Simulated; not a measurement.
## CaO (Lime, Fm-3m): optical mode 2 T1u, doublet against strain, fitted and tested on a withheld row

System: CaO (Lime, Fm-3m), 1 O and 1 Ca in the cell. From the study “CaO (Lime, Fm-3m): modes against uniaxial strain along [001]”.

Method: DFT PBE, scalar-relativistic, plane waves, PAW; PAW set soft_1. Settings shared by all rows: cutoff 420 eV, 8×8×8 k-mesh. These are harmonic frequencies at zero temperature: anharmonic shifts, linewidths and thermal expansion are left out. Only the zone centre was solved, so an instability at another wavevector cannot show here.

Without the LO-TO term; optical modes are counted from below at rest and tracked from member to member by their patterns, and modes that stay within 0.3 cm⁻¹ of each other stand once; labels, where given, are those at rest; the edges not held and the atoms are relaxed in each cell.

Computed values, one withheld:

| strain (%) | optical mode 2 T1u, doublet (cm⁻¹) |
| --- | --- |
| -4 | 222.03 |
| -3 | ? |
| -2 | 240.71 |
| -1 | 248.36 |
| 0 | 255.10 |
| 1 | 261.20 |
| 2 | 266.63 |
| 3 | 271.52 |
| 4 | 275.97 |

Q: Choose a law, fit it, and give the withheld optical mode 2 T1u, doublet (strain = -3 %).

**Law.** A mode that keeps its pattern shifts smoothly with strain, linearly at first; a cubic holds the slope and its change. In symbols, ω = c0 + c1 x + c2 x² + c3 x³, x in %, with optical mode 2 T1u, doublet in cm⁻¹.

**Fit.** Least squares on 8 rows gives c0 = 255.167, c1 = 6.4003, c2 = -0.38431 and c3 = 0.021462.

| strain (%) | computed | fit | computed − fit |
| --- | --- | --- | --- |
| -4 | 222.03 | 222.043 | -0.013 |
| -2 | 240.71 | 240.657 | 0.053 |
| -1 | 248.36 | 248.361 | -0.001 |
| 0 | 255.10 | 255.167 | -0.067 |
| 1 | 261.20 | 261.204 | -0.004 |
| 2 | 266.63 | 266.602 | 0.028 |
| 3 | 271.52 | 271.489 | 0.031 |
| 4 | 275.97 | 275.993 | -0.023 |

At zero strain the mode shifts by 6.4 cm⁻¹, or 2.51 %, for each percent of strain.

**Prediction.** At strain = -3 % the law predicts 231.928 cm⁻¹. The computed value is 231.99 cm⁻¹, 0.062 above the prediction (under 0.1 % of it). The row lies between fitted rows, so this is an interpolation. The miss is 1.8 times the rms residual of the fit, 0.035.

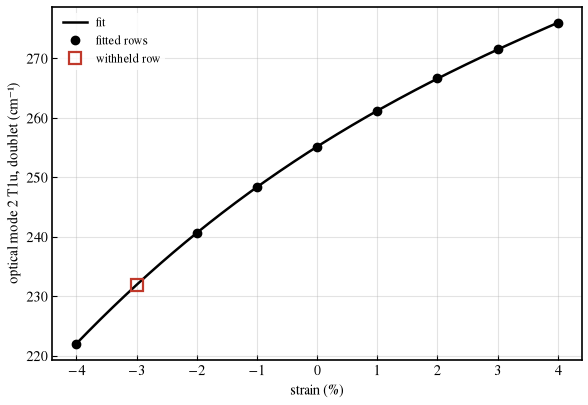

The rows, the fitted law and the withheld row.

Measured cost of this study's runs, whether or not they are used above (PBE, CaO, 2 atoms, k-mesh 8×8×8, cutoff 420 eV), all on 4 threads of Arm Neoverse V1, shared host:

| run | runs | wall time |
| --- | --- | --- |
| cell relaxation | 10 | 0.95 to 2.8 s each |
| DFPT phonons | 9 | 7.4 to 18 s each |

[Hosts, paths, dates, database ids (printed as entryN), source tags and the programs' standing remarks are cut or masked in the printed files.]
